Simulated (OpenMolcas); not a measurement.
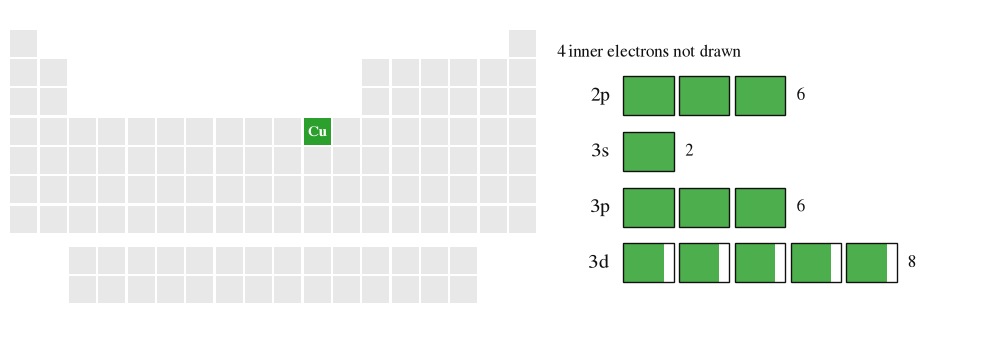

Left, the place of copper in the periodic table; right, the outer shells of the leading configuration of the lowest level: a box for each of the 2l + 1 orbitals, shaded by the share of the shell that is filled, with the electron count at the right.

## Multiconfigurational calculation for Cu³⁺

System: Cu³⁺, among 5 point charges of −1.3 e at 1.87 Å, trigonal bipyramid (D3h), axial distortion 0.96, whose field is part of the energies.
Method: state-averaged SS-CASPT2, IPEA shift 0.25, imaginary shift 0.1 hartree, closed shells 3s 3p correlated, active space 8 electrons in the shell 3d, basis ANO-RCC-VDZP, DKH2 scalar Hamiltonian, spin-orbit coupling by RASSI with atomic mean-field integrals (OpenMolcas).

### Input
```
&GATEWAY
Coord
1

Cu 0.0 0.0 0.0
Basis=ANO-RCC-VDZP
Group=NoSym
NoMove
AngMom=0.0 0.0 0.0
AMFI
XField
5 Angstrom 0
1.870000 0.000000 0.000000 -1.300000
-0.935000 1.619468 0.000000 -1.300000
-0.935000 -1.619468 0.000000 -1.300000
0.000000 0.000000 1.795200 -1.300000
0.000000 0.000000 -1.795200 -1.300000
&SEWARD
&RASSCF
FileOrb=start.orb
Symmetry=1
Spin=3
nActEl=8 0 0
Inactive=9
Ras2=5
CIRoot=10 10 1
SDav=10
CIMx=300
Iter=120 100
PrWF=0.3
OrbListing=Nothing
MaxOrb=0
>>> COPY $Project.JobIph JOB001
&RASSCF
FileOrb=start.orb
Symmetry=1
Spin=1
nActEl=8 0 0
Inactive=9
Ras2=5
CIRoot=15 15 1
SDav=15
CIMx=300
Iter=120 100
PrWF=0.3
OrbListing=Nothing
MaxOrb=0
>>> COPY $Project.JobIph JOB002
&RASSI
NrOfJobIphs=2 10 15
1 2 3 4 5 6 7 8 9 10
1 2 3 4 5 6 7 8 9 10 11 12 13 14 15
IphNames
JOB001
JOB002
EJob
SpinOrbit
DIPRint=1.0
SOCoupling=1000.0
Subsets=2
Property=9
'ANGMOM' 1 'ANGMOM' 2 'ANGMOM' 3 'MLTPL  1' 1 'MLTPL  1' 2 'MLTPL  1' 3
'AMFI' 1 'AMFI' 2 'AMFI' 3
SOProperty=3
'ANGMOM' 1 'ANGMOM' 2 'ANGMOM' 3
>>> COPY JOB001 $Project.JobIph
&CASPT2
Multistate=10 1 2 3 4 5 6 7 8 9 10
NoMult
Frozen=5
IPEA=0.25
Imaginary=0.1
MaxIter=60
WThr=0.0 0.3 0.05
PrWF=0.5
NoMix
>>> COPY JOB002 $Project.JobIph
&CASPT2
Multistate=15 1 2 3 4 5 6 7 8 9 10 11 12 13 14 15
NoMult
Frozen=5
IPEA=0.25
Imaginary=0.1
MaxIter=60
WThr=0.0 0.3 0.05
PrWF=0.5
NoMix
```

The file start.orb holds starting orbitals from an earlier step. A driver script formed the levels outside the program, from RASSI's spin-orbit matrix and the CASPT2 energies (for multi-state variants, the effective Hamiltonian), averaged over the components of each term or state. The log and the time are those of the CASPT2 step.

Hardware: 1 thread of Intel Xeon (Sapphire Rapids), 192 GiB of memory available, shared host.

Run as:
```bash
OMP_NUM_THREADS=1 MOLCAS_MEM=1689 MOLCAS_PROJECT=a pymolcas a.inp > a.log  # once for each step of the input, in one work folder
```

### The program's output (extracts)
```
--- CASPT2 ---
Orbital specifications:
      -----------------------

      Symmetry species                           1
                                                 a
      Frozen orbitals                            5
      Inactive orbitals                          4
      Active orbitals                            5
      Secondary orbitals                        20
      Deleted orbitals                           0
      Number of basis functions                 34
Type of calculation                        SS-CASPT2
      Fock operator                              state-specific
      IPEA shift                                 0.25
      Real shift                                 0.00
      Imaginary shift                            0.10
      The input orbitals will be transformed to quasi-canonical
Reference energy:       -1656.5339406249
      E2 (Non-variational):      -0.4161880468
      Shift correction:          -0.0000776518
      E2 (Variational):          -0.4162656987
      Total energy:           -1656.9502063236
      Residual norm:              0.0000000849
      Reference weight:           0.95032
      Contributions to the CASPT2 correlation energy
      Active & Virtual Only:         -0.2017666503
      One Inactive Excited:          -0.1653092235
      Two Inactive Excited:          -0.0491121731
Reference energy:       -1656.5339406209
      E2 (Non-variational):      -0.4164311552
      Shift correction:          -0.0000778171
      E2 (Variational):          -0.4165089723
      Total energy:           -1656.9504495932
      Residual norm:              0.0000000858
      Reference weight:           0.95026
      Contributions to the CASPT2 correlation energy
      Active & Virtual Only:         -0.2018298856
      One Inactive Excited:          -0.1654890861
      Two Inactive Excited:          -0.0491121834
::    CASPT2 Root  1     Total energy:  -1656.95020632
::    CASPT2 Root  2     Total energy:  -1656.95044959
::    CASPT2 Root  3     Total energy:  -1656.94756641
::    CASPT2 Root  4     Total energy:  -1656.94756650
::    CASPT2 Root  5     Total energy:  -1656.93967249
::    CASPT2 Root  6     Total energy:  -1656.93872394
::    CASPT2 Root  7     Total energy:  -1656.93872031
::    CASPT2 Root  8     Total energy:  -1656.86061273
::    CASPT2 Root  9     Total energy:  -1656.86061258
::    CASPT2 Root 10     Total energy:  -1656.84490623
--- CASPT2 ---
Orbital specifications:
      -----------------------

      Symmetry species                           1
                                                 a
      Frozen orbitals                            5
      Inactive orbitals                          4
      Active orbitals                            5
      Secondary orbitals                        20
      Deleted orbitals                           0
      Number of basis functions                 34
Type of calculation                        SS-CASPT2
      Fock operator                              state-specific
      IPEA shift                                 0.25
      Real shift                                 0.00
      Imaginary shift                            0.10
      The input orbitals will be transformed to quasi-canonical
Reference energy:       -1656.4478614026
      E2 (Non-variational):      -0.4332721260
      Shift correction:          -0.0000841665
      E2 (Variational):          -0.4333562926
      Total energy:           -1656.8812176951
      Residual norm:              0.0000000491
      Reference weight:           0.94717
      Contributions to the CASPT2 correlation energy
      Active & Virtual Only:         -0.2083679775
      One Inactive Excited:          -0.1676775011
      Two Inactive Excited:          -0.0572266474
Reference energy:       -1656.4478614001
      E2 (Non-variational):      -0.4332350484
      Shift correction:          -0.0000841640
      E2 (Variational):          -0.4333192124
      Total energy:           -1656.8811806125
      Residual norm:              0.0000000487
      Reference weight:           0.94718
      Contributions to the CASPT2 correlation energy
      Active & Virtual Only:         -0.2083808001
      One Inactive Excited:          -0.1676392422
      Two Inactive Excited:          -0.0572150061
::    CASPT2 Root  1     Total energy:  -1656.88121770
::    CASPT2 Root  2     Total energy:  -1656.88118061
::    CASPT2 Root  3     Total energy:  -1656.87859889
::    CASPT2 Root  4     Total energy:  -1656.87305530
::    CASPT2 Root  5     Total energy:  -1656.87305540
::    CASPT2 Root  6     Total energy:  -1656.83478403
::    CASPT2 Root  7     Total energy:  -1656.83195948
::    CASPT2 Root  8     Total energy:  -1656.83195975
::    CASPT2 Root  9     Total energy:  -1656.82655221
::    CASPT2 Root 10     Total energy:  -1656.82667458
::    CASPT2 Root 11     Total energy:  -1656.81814277
::    CASPT2 Root 12     Total energy:  -1656.81813119
::    CASPT2 Root 13     Total energy:  -1656.80919659
::    CASPT2 Root 14     Total energy:  -1656.80924393
::    CASPT2 Root 15     Total energy:  -1656.66733001
```

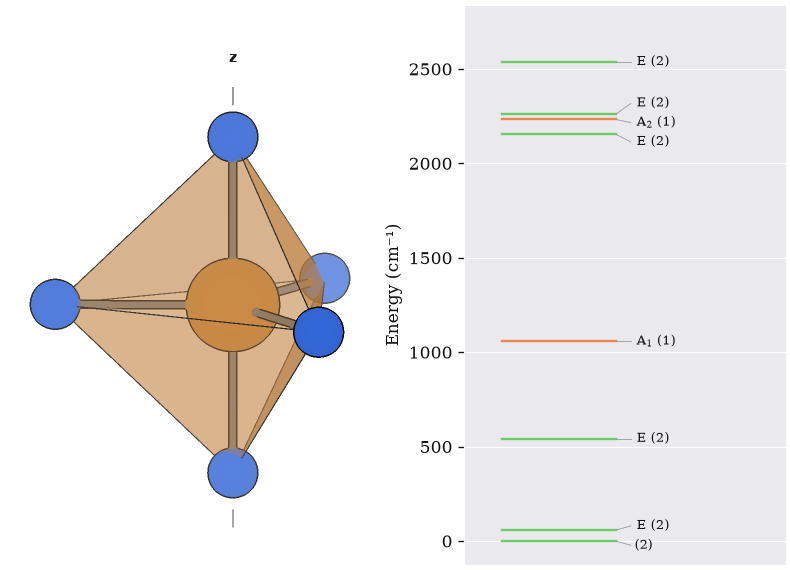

Cu³⁺ (3d⁸) among 5 point charges of −1.3 e at 1.87 Å, arranged as: trigonal bipyramid (D3h), axial distortion 0.96, with its levels. Labels give the representation in O, Td, D4 or D3 as the site allows (double group for half-integer spin) where it could be assigned and, in brackets, the degeneracy; spin-free states, where drawn, share the zero of the spin-orbit levels. The ground level is doubly degenerate, 100 % from states of spin multiplicity 3. Its principal g values are 0.00, 0.00 and 7.90, easy-axis. The next level lies at 58 cm⁻¹ (E).

### Key numbers

```tsv
quantity	value
outcome	converged
energy of the lowest spin-free term	−1656.95033 hartree
energy of the lowest spin-orbit level	−1656.95559 hartree
CASPT2 correlation energy	−0.4164 hartree
largest spread among components of a term	53.4 cm⁻¹
lowest reference weight	0.943
wall time	3.2 s
```

### Remarks

The components of ³E, which symmetry makes degenerate, are split by 53 cm⁻¹ in CASPT2. This is an artefact; the levels of such states rest on averages and are uncertain by about as much. Caveats: point charges lack covalency, field too small at true ligand charges.
